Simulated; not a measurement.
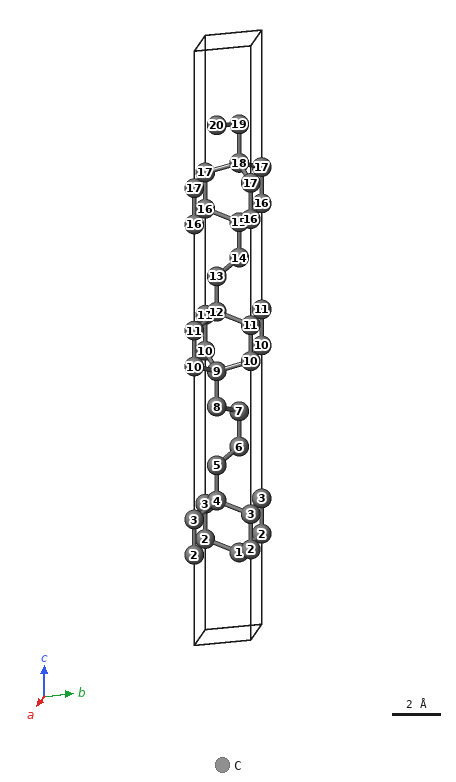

*The structure (ball-and-stick view of the cell of the calculation, with the vacuum cut short, seen slightly off an axis; atoms are numbered from 1 in the order of the input).*

Near neighbours in the crystal (not all of them lie inside the picture): C has 3 C at 1.48 to 1.54 Å; C has 4 C at 1.48 to 1.69 Å.

Single-point calculation of C

C (slab, 20 atoms in the cell), computed with DFT PBE, scalar-relativistic, plane waves, PAW, no spin polarisation.

The structure derives from an entry of the Crystallography Open Database. It belongs to a series of runs on one base structure; here: clean surface. Figures and captions count atoms from 1; the log counts them from 0 in places.

## Log
```
Engine: dft, aarch64-unknown-linux-gnu
Pseudopotentials: kind: paw
Pseudopotential: C, paw, valence charge 4, recommended cutoff 420 eV (normal), C.paw
Functional definition: PBE
  parameter kappa = 0.804
  parameter beta = 0.06672455060314922
  exchange = pbe_x(kappa = kappa, mu = beta*pi^2/3)
  correlation = pbe_c(beta = beta)
Crystal: 20 atoms, lattice volume = 198.583 Å³
Basis set: ecut = 600 eV, 6455 PW (Γ), exchange–correlation on 48×48×576 points (8 copies of the dense FFT grid, shifted against one another)
Bands: 60, of which v1, the nominal top of the filled ones, is band 40 counted from 1 (39 counted from 0)
Symmetry: 6 space group operations
Space group: P3m1 (ITA 156), of the structure as read, at distance tolerance 5.8e-5 Å
k-points: 61 of 576 (time reversal used)
Non-local potential: C, projectors of the file, l = 0: 2, l = 1: 2, l = 2: 1
PAW form: soft (Blöchl's): semilocal exchange-correlation on the pseudo side does not see the compensation charge
PAW one-centre angular grid: C, 110 points (default); XC on 64 Gauss nodes
Initial density: read from a saved state, or passed on in memory by an earlier SCF of this step, an earlier step, the calling program or the single point that the run made first
Stability of the state it starts from, as read at its close in the unpolarized treatment: not read negative (Ritz values of 1 − χ₀K, real part plus size of imaginary part, from 1.4 to 1.6, by its mixing steps under the symmetry group of the SCF that read it)
Initial wavefunctions: pseudopotential atomic-orbital guess
Functional: x = pbe(κ = 0.804, μ = 0.2195149727645171), c = pbe(β = 0.06672455060314922)
iter 1 solved again at ethr=1.09e-5 eV; its pass at ethr=3.10e-3 eV (dr2=8.69e-3 eV) is discarded
SCF iter   1: F=—  HF=-5011.669873 eV  |F-HF|=—  |Δ(HF+E_count)|=         —  Δρ=3.35e-4  dr2=7.20e-3  ethr=1.09e-5  p=0.027 e·Å  D=2.49e-2 V/Å  ΔV_dip=-0.90 eV  dr2_dipole=8.83e-3  V_vac-E_F(+/−)=4.72/5.62 eV  ⟨swp⟩=10.2  Hψ=37971  notcnv=0  defer=129
efield: sawtooth ramp at fractional position 0.9800 (handed on by an earlier solve), width 0.0400; the density the first Hamiltonian is built on has a dipole p = 0.027 e·Å; the dipole correction subtracts the counter field D = 2.49e-2 V/Å, which shifts the + side's vacuum level by -0.90 eV against the − side's; the planar-averaged density in the ramp window peaks in size at 4.7e-8 e/Å³
preconditioner: auto → LDOS  [metal: Δε(μ)=0.003 eV  Ē_g=16.400 eV  σ=0.100 eV  W_gap=0.02  n_scr=26 (ndim 8)  ℏωp=23.6 eV  f_vac=0.393  D(μ)=9.55/eV (n_scr^D=74)  β→1.0]
SCF iter   2: F=—  HF=-5011.669845 eV  |F-HF|=—  |Δ(HF+E_count)|=   2.80e-5  Δρ=2.83e-5  dr2=6.73e-6  ethr=9.00e-6  p=0.027 e·Å  D=2.50e-2 V/Å  ΔV_dip=-0.90 eV  dr2_dipole=6.10e-6  V_vac-E_F(+/−)=4.72/5.62 eV  ⟨swp⟩=1.4  Hψ=4084  notcnv=0  defer=121
SCF iter   3: F=—  HF=-5011.670010 eV  |F-HF|=—  |Δ(HF+E_count)|=   1.65e-4  Δρ=1.70e-5  dr2=2.24e-6  ethr=1.25e-10  p=0.027 e·Å  D=2.50e-2 V/Å  ΔV_dip=-0.90 eV  dr2_dipole=1.07e-6  V_vac-E_F(+/−)=4.72/5.62 eV  ⟨swp⟩=53.1  Hψ=58560  notcnv=0
SCF iter   4: F=—  HF=-5011.670010 eV  |F-HF|=—  |Δ(HF+E_count)|=   2.95e-8  Δρ=1.65e-5  dr2=2.72e-6  ethr=2.80e-9  p=0.027 e·Å  D=2.50e-2 V/Å  ΔV_dip=-0.90 eV  dr2_dipole=1.57e-6  V_vac-E_F(+/−)=4.72/5.62 eV  ⟨swp⟩=2.0  Hψ=4164  notcnv=0
SCF iter   5: F=—  HF=-5011.670009 eV  |F-HF|=—  |Δ(HF+E_count)|=   9.66e-7  Δρ=1.17e-5  dr2=1.20e-6  ethr=2.80e-9  p=0.027 e·Å  D=2.50e-2 V/Å  ΔV_dip=-0.90 eV  dr2_dipole=9.10e-7  V_vac-E_F(+/−)=4.72/5.62 eV  ⟨swp⟩=2.0  Hψ=3817  notcnv=0
SCF iter   6: F=—  HF=-5011.670009 eV  |F-HF|=—  |Δ(HF+E_count)|=   2.13e-7  Δρ=8.26e-6  dr2=4.03e-7  ethr=1.51e-9  p=0.027 e·Å  D=2.50e-2 V/Å  ΔV_dip=-0.90 eV  dr2_dipole=1.48e-7  V_vac-E_F(+/−)=4.72/5.62 eV  ⟨swp⟩=1.6  Hψ=3219  notcnv=0
SCF iter   7: F=—  HF=-5011.670010 eV  |F-HF|=—  |Δ(HF+E_count)|=   1.12e-6  Δρ=4.78e-6  dr2=2.16e-7  ethr=5.04e-10  p=0.027 e·Å  D=2.50e-2 V/Å  ΔV_dip=-0.90 eV  dr2_dipole=2.65e-8  V_vac-E_F(+/−)=4.72/5.62 eV  ⟨swp⟩=2.1  Hψ=3377  notcnv=0
SCF iter   8: F=—  HF=-5011.670010 eV  |F-HF|=—  |Δ(HF+E_count)|=   3.06e-8  Δρ=3.85e-6  dr2=1.33e-7  ethr=2.70e-10  p=0.027 e·Å  D=2.50e-2 V/Å  ΔV_dip=-0.90 eV  dr2_dipole=2.06e-8  V_vac-E_F(+/−)=4.72/5.62 eV  ⟨swp⟩=1.1  Hψ=3204  notcnv=0
SCF iter   9: F=-5011.670010 eV  HF=-5011.670010 eV  |F-HF|=1.99e-8  |Δ(HF+E_count)|=   3.20e-8  Δρ=3.01e-6  dr2=5.79e-8  ethr=1.25e-10  p=0.027 e·Å  D=2.50e-2 V/Å  ΔV_dip=-0.90 eV  dr2_dipole=1.73e-9  V_vac-E_F(+/−)=4.72/5.62 eV  ⟨swp⟩=33.1  Hψ=38138  notcnv=0
SCF 1 converged in 9 iterations: F = -5011.670010 eV  dr2 = 5.79e-8
  greatest PAW one-centre occupation: 0.658 electrons in one spin orbital (limit 2), on the C atom at site 0 (counted from 0), in its partial waves of l = 0
```

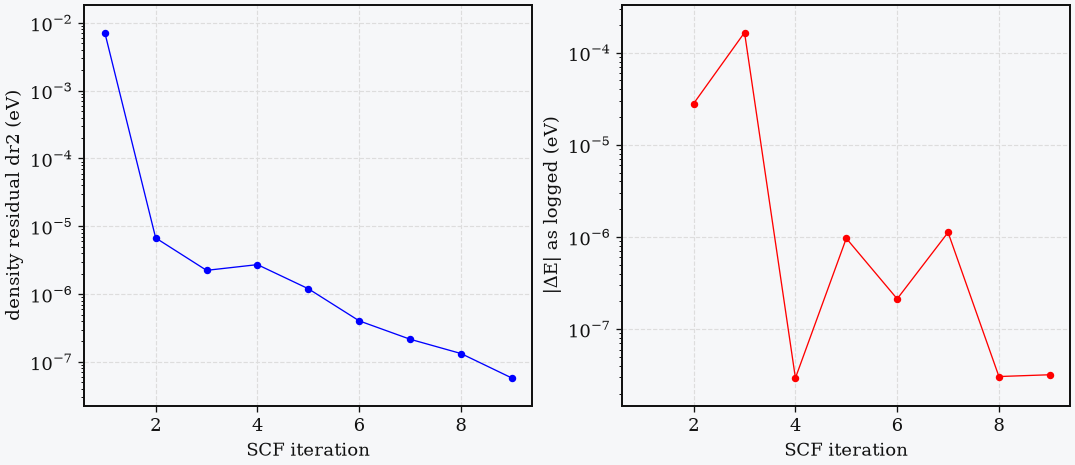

*Convergence of the self-consistent field: density residual dr2 and size of the energy change against the SCF iteration.*

The residual falls almost steadily, with no more than small rises.

```
WARN: The input density's exchange-correlation potential varies sharply where the density is thin. Do not read a vacuum level from v_tot or v_xc, or from such a field of the output density. On a cell that repeats whose density bears no net charge and no dipole along the vacuum's axis use v_es (v_loc + v_h of the components); under efield.dipole_correction with no amplitude use v_es + v_field, which holds any external_charges[].barrier, or the levels of the report's work_function block, which leave it out; under a non-zero efield.amplitude the vacuum is tilted and has no level; on a cell that repeats and bears such a dipole with no correction it is tilted too, and efield.dipole_correction with no amplitude gives each side of its ramp a level where efield: is served; in a cell that repeats whose density bears a net charge (total_charge, or a fill off its count) it is curved and has none; of a slab under crystal.periodic whose density bears no net charge use v_es, which has a level on each side, short of where the two are joined; of another it falls or rises all the way out and has none; of a slab beside external_charges read slab_vacuum_level instead, which it has where they leave it neutral. The grid or the basis barely resolves most such structure, and the values can differ between equally converged runs; as a rule a tighter scf.convergence.dr2_threshold does not remove it. Where the density itself ripples (under the LDA too) a higher basis.ecutwfc lessens it. The files hold the spikes' plane waves up to the density's cutoff. Files: v_tot and the like, and their columns of v_z.tsv (output.write_potential); v_xc and the like, and their columns of v_comp_z.tsv (output.write_potential_components); where files of the output density stand in their place, no point of their own thin density is over the threshold below, and this is of outcome.potential() and, of a run that writes arrays (npy), the arrays of these names. Measured: with its Gaussian average of σ = 0.25 Å subtracted twice, the exchange-correlation potential is over 0.1 eV at 245 of the grid points where the equally averaged density (valence and model cores) is under 1e-3 e/Å³, and 0.127 eV at the most among them, at an averaged density of 4.2e-9 e/Å³. See output.write_potential in the manual, Limitations
SCF converged after 9 iterations
Free energy (F): -5011.670010 eV
Harris-Foulkes:  -5011.670010 eV  (|F-HF|=1.99e-8)
Internal energy: -5011.622229 eV  (E = F + TS)
E sigma→0 (E₀):  -5011.646120 eV
Entropy (-TS):   -0.047781 eV (-2.389 meV/atom)
Fermi energy:    6.127320 eV
Dipole field:    D = 0.025036 V/Å  (p = 0.027476 e·Å, saw-weighted, corrected)
Work function:   Φ+ = 4.7200 eV   Φ− = 5.6225 eV
Levels:          The Fermi level and band energies are counted from a zero that moves with the ramp; work functions are not
--- Per-component energies (eV) ---
  E_band       = -320.394718
  E_kinetic    = 1832.327808
  E_local      = -116596.106604  (includes V_loc(G=0)·N_el)
  E_nonlocal   = 534.816496
  E_hartree    = 57622.008592
  E_xc         = -969.715545
  E_vxc        = -1203.316762  (∫ρ·V_xc dr)
  E_paw        = -1983.611338  (= ΣΔE_a)
  E_vpaw       = -132.150203  (= ΣTr[D̂ρ^β])
  E_aug_tail   = 0.000025  (compensation charges beyond the density's cutoff)
  E_efield     = 0.000344  (sawtooth field / dipole correction)
  E_vefield    = -0.047302  (∫n·V_field dr)
  E_ewald      = 54548.657992
  E_smearing   = -0.047781  (= −TS)
  E_closure    = 0.000000  (closes the sum)
  Σ components = -5011.670010   (vs F -5011.670010, Δ=0.00e0)
--- Forces (eV/Å), atoms counted from 1 ---
  atom   1  C      0.00000000    -0.00000000     3.98089335
  atom   2  C     -0.00000000    -0.00000000    -4.58020524
  atom   3  C     -0.00000000     0.00000000     0.88092331
  atom   4  C     -0.00000000    -0.00000000    -0.41362101
  atom   5  C      0.00000000     0.00000000    -0.22308279
  atom   6  C      0.00000000    -0.00000000    -0.35446569
  atom   7  C     -0.00000000    -0.00000000     0.35808929
  atom   8  C      0.00000000     0.00000000     0.30735191
  atom   9  C     -0.00000000    -0.00000000    -0.10826302
  atom  10  C      0.00000000     0.00000000     0.15614007
  atom  11  C      0.00000000     0.00000000    -0.00273548
  atom  12  C      0.00000000    -0.00000000    -0.00185006
  atom  13  C      0.00000000     0.00000000     0.00053739
  atom  14  C     -0.00000000    -0.00000000     0.00218015
  atom  15  C      0.00000000     0.00000000     0.00077018
  atom  16  C     -0.00000000    -0.00000000    -0.00342025
  atom  17  C     -0.00000000    -0.00000000     0.01005166
  atom  18  C      0.00000000     0.00000000     0.00010992
  atom  19  C     -0.00000000    -0.00000000     0.00001437
  atom  20  C      0.00000000     0.00000000    -0.00947755
  max |Σ_I F_I| component: 5.95e-5 eV/Å
--- Band table (eV; the first three rows and the last of 61) ---
  k-point 0: bands = ["-16.9158", "-16.5957", "-16.1557", "-15.6445", "-15.0240", "-14.3241", "-13.5005", "-12.6422", "-11.7970", "-11.0363", "-8.2092", "-6.9242", "-5.4578", "-3.9981", "-2.4533", "-0.8853", "0.7213", "1.6429", "1.6429", "1.8725", "1.8725", "2.1704", "2.1704", "2.2536", "2.5511", "2.5511", "2.9322", "2.9322", "3.2506", "3.2506", "3.6782", "3.6852", "3.6852", "4.0618", "4.0618", "4.4225", "4.4225", "5.3372", "5.3372", "6.1891", "6.6617", "10.0531", "10.0531", "10.3631", "10.5094", "10.5094", "10.6446", "11.0596", "11.0596", "11.2604", "11.4004", "11.7348", "11.9052", "11.9052", "12.0402", "12.2975", "12.3140", "12.3140", "12.5545", "12.8973"]
  k-point 1: bands = ["-16.8732", "-16.5531", "-16.1133", "-15.6023", "-14.9820", "-14.2825", "-13.4596", "-12.6019", "-11.7580", "-10.9976", "-8.1708", "-6.8875", "-5.4232", "-3.9663", "-2.4258", "-0.8646", "0.7307", "1.4156", "1.5422", "1.6491", "1.7772", "1.9502", "2.0782", "2.2394", "2.3417", "2.4600", "2.7257", "2.8448", "3.0524", "3.1757", "3.4870", "3.6114", "3.6399", "3.8768", "3.9916", "4.2298", "4.3520", "5.1110", "5.2664", "6.2262", "6.6642", "10.0833", "10.1560", "10.3851", "10.5233", "10.6168", "10.7660", "11.0212", "11.1750", "11.3630", "11.4670", "11.7973", "11.8405", "12.0187", "12.1725", "12.3131", "12.4259", "12.4335", "12.6463", "12.9127"]
  k-point 2: bands = ["-16.7453", "-16.4256", "-15.9862", "-15.4756", "-14.8564", "-14.1581", "-13.3369", "-12.4814", "-11.6410", "-10.8814", "-8.0565", "-6.7785", "-5.3204", "-3.8724", "-2.3458", "-0.8068", "0.7433", "0.7911", "1.0369", "1.2678", "1.3430", "1.5146", "1.7390", "1.8232", "2.1296", "2.2075", "2.2122", "2.5183", "2.6018", "2.9610", "2.9627", "3.3064", "3.4010", "3.5757", "3.7040", "3.7905", "4.1504", "4.5504", "5.0642", "6.2603", "6.6584", "10.0766", "10.3667", "10.4467", "10.6733", "10.9089", "10.9213", "11.0433", "11.5038", "11.5171", "11.6206", "11.7945", "11.9709", "12.2845", "12.3414", "12.4994", "12.6441", "12.7826", "12.8524", "13.0132"]
  k-point 60: bands = ["-9.8166", "-9.7699", "-9.4766", "-9.4527", "-9.3770", "-9.3520", "-8.9392", "-8.8447", "-8.4537", "-7.3214", "-7.1361", "-7.1083", "-7.0360", "-6.7735", "-6.7536", "-6.4627", "-5.8739", "-5.7499", "-5.6578", "-5.4974", "-4.9991", "-4.9757", "-4.8049", "-4.3496", "-3.7444", "-3.6373", "-3.4105", "-2.9724", "-2.9715", "-2.5978", "-1.5723", "-1.1914", "-0.9863", "-0.5289", "-0.5207", "-0.4345", "0.3016", "0.3775", "0.7893", "5.6869", "6.0644", "10.2392", "10.3761", "10.8175", "11.3975", "12.0568", "12.8708", "12.8968", "13.3743", "13.8015", "14.3175", "14.7010", "15.1704", "15.8123", "15.9396", "16.7147", "16.9202", "16.9408", "17.0173", "17.0971"]
--- Band densities, each state counted as filled ---
  window                                       electrons  max residual (eV)  cut levels
  e_range: [-2, -1]                             0.381944             3.5e-9           0
  e_range: [-1, -0.5]                           0.027778             3.5e-9           0
  e_range: [-0.5, -0.25]                        0.194444             1.8e-9           0
  e_range: [-0.25, 0]                           1.965278             4.8e-9           0
  e_range: [0, 0.25]                            1.274306             1.9e-6           0
  e_range: [0.25, 0.5]                          0.458333             3.5e-6           0
  e_range: [0.5, 1]                             0.107639             3.4e-6           0
  e_range: [1, 1.5]                             0.000000                  -           0
```

## File band_densities.tsv
```
# window	n_electrons	max_residual_ev	n_cut_levels
# fermi_ev = 6.127320
# range_zeros_ev = 6.127320
# range_zeros_ev: from where a range's energies are measured, in spin up and in spin down where the run solves two channels
e_range_-2_-1	0.381944	3.512e-9	0
e_range_-1_-0.5	0.027778	3.465e-9	0
e_range_-0.5_-0.25	0.194444	1.775e-9	0
e_range_-0.25_0	1.965278	4.826e-9	0
e_range_0_0.25	1.274306	1.855e-6	0
e_range_0.25_0.5	0.458333	3.452e-6	0
e_range_0.5_1	0.107639	3.407e-6	0
e_range_1_1.5	0.000000	-	0
```

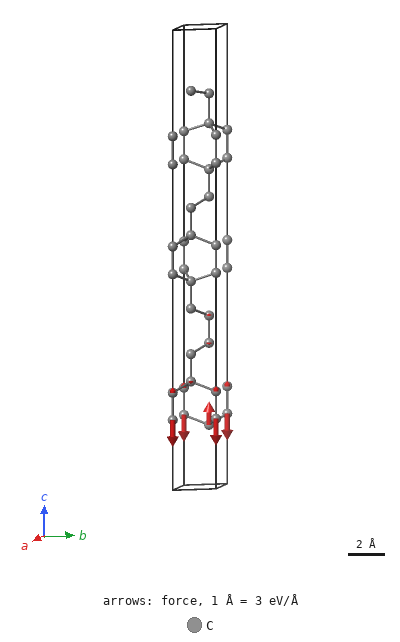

*Forces on the atoms as red arrows (ball-and-stick view of the cell of the calculation, with the vacuum cut short, seen slightly off an axis); the smallest are left out.*

The largest act on C2 (4.58 eV/Å); C1 (3.98 eV/Å). Atoms are counted from 1 in the order of the input and aren't labelled in the picture. The geometry is not a stationary point of this energy.

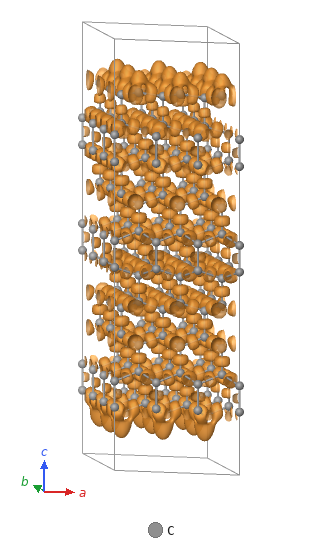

*Isosurface of the ELF at 0.75 (orange), seen slightly off an axis. Only the valence region is drawn (cores and ρ < 0.01 e/Å³ removed). Sticks mark near contacts.*

Counts are for one cell; the picture repeats the cell along the surface. Profiles from the grid: C–C (1.48 Å): the ELF peaks at about 0.95 between the atoms, which marks a covalent bond. C–C (1.54 Å): the ELF peaks at about 0.95 between the atoms, which marks a covalent bond. Core electrons are frozen (PAW), so the fields are smoothed inside the atomic spheres.

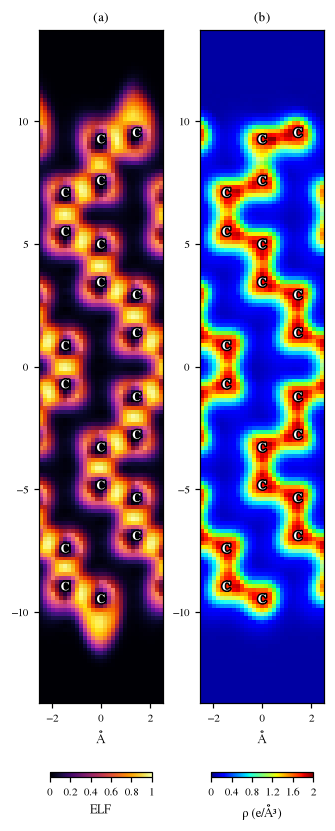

*(a) ELF; (b) valence pseudo-density on the (110) plane of the calculation cell, a cut from vacuum to vacuum.*

Atoms in the plane: C. C–C (1.48 Å): the density is about 1.8 e/Å³ at the midpoint; the ELF peaks at about 0.95 between the atoms, which marks a covalent bond. C–C (1.54 Å): the density is about 1.7 e/Å³ at the midpoint; the ELF peaks at about 0.95 between the atoms, as expected for localised, shared-pair bonding. The density dies away to nearly zero in the vacuum.

This output came from the following input.

## Input
```yaml
crystal:
  lattice:
    - [2.52210317, 0.0, 0.0]
    - [-1.26105159, 2.18420542, 0.0]
    - [0.0, 0.0, 36.0483954979]
  atoms:
    - { symbol: C, position: [0.3333333337, 0.6666666661, 0.2357941285] }
    - { symbol: C, position: [0.0, 0.0, 0.2500469672] }
    - { symbol: C, position: [0.0, 0.0, 0.2928911556] }
    - { symbol: C, position: [0.6666666676, 0.3333333337, 0.3072296873] }
    - { symbol: C, position: [0.6666666676, 0.3333333337, 0.3500738757] }
    - { symbol: C, position: [0.3333333337, 0.6666666661, 0.3643267144] }
    - { symbol: C, position: [0.3333333337, 0.6666666661, 0.4071709131] }
    - { symbol: C, position: [0.6666666676, 0.3333333337, 0.4214523126] }
    - { symbol: C, position: [0.6666666676, 0.3333333337, 0.4642965011] }
    - { symbol: C, position: [0.0, 0.0, 0.4785779006] }
    - { symbol: C, position: [0.0, 0.0, 0.5221591037] }
    - { symbol: C, position: [0.6666666676, 0.3333333337, 0.5365532835] }
    - { symbol: C, position: [0.6666666676, 0.3333333337, 0.5794299297] }
    - { symbol: C, position: [0.3333333337, 0.6666666661, 0.5937299658] }
    - { symbol: C, position: [0.3333333337, 0.6666666661, 0.6366735235] }
    - { symbol: C, position: [0.0, 0.0, 0.6509658864] }
    - { symbol: C, position: [0.0, 0.0, 0.695028178] }
    - { symbol: C, position: [0.3333333337, 0.6666666661, 0.7086093877] }
    - { symbol: C, position: [0.3333333337, 0.6666666661, 0.7554368829] }
    - { symbol: C, position: [0.6666666676, 0.3333333337, 0.7628470539] }
basis:
  ecutwfc: 600.0
  fft_grid_basis: typed
kpoints:
  mp_grid: { grid: [24, 24, 1] }
hamiltonian:
  xc: pbe
  pseudopotentials: { kind: paw }
scf:
  occupations: { method: gaussian, width: 0.1 }
output:
  forces: true
  eigenvalues: true
  band_densities:
    - { e_range: [-2.0, -1.0] }
    - { e_range: [-1.0, -0.5] }
    - { e_range: [-0.5, -0.25] }
    - { e_range: [-0.25, 0.0] }
    - { e_range: [0.0, 0.25] }
    - { e_range: [0.25, 0.5] }
    - { e_range: [0.5, 1.0] }
    - { e_range: [1.0, 1.5] }
  band_residual_tolerance: 1.0e-05
  write_potential: true
  elf: true
  write_density: true
  volumetric_format: npy
efield:
  axis: 3
  dipole_correction: true
  ramp_width: 0.04
checkpoint:
  read: start.run
  write: ck
  compress: false
  write_wavefunctions: false
  write_every: 100000
```

Launch command:
```bash
dft run input.yaml --threads 2 --pin off --max-ram 4423MiB --backend cpu --events-out ev --progress --plain --runs-dir out
```

## Key numbers

- outcome: converged
- electrons treated: 80
- free energy: −5011.6700 eV
- work function, top face: 4.72 eV
- work function, bottom face: 5.62 eV
- Fermi energy: 6.127 eV
- gap on the k-point mesh: none (metallic)
- work function (upper face): 4.72 eV
- largest force (length of the vector): 4.580 eV/Å
- hardware: 2 threads of Arm Neoverse V1, 112 GiB of memory available, shared host
- wall time: 3.3 min (CPU time 6.5 min)
- peak memory: 1.1 GiB

## Notes

Notes on the run: the exchange-correlation potential is rough where the density is thin.
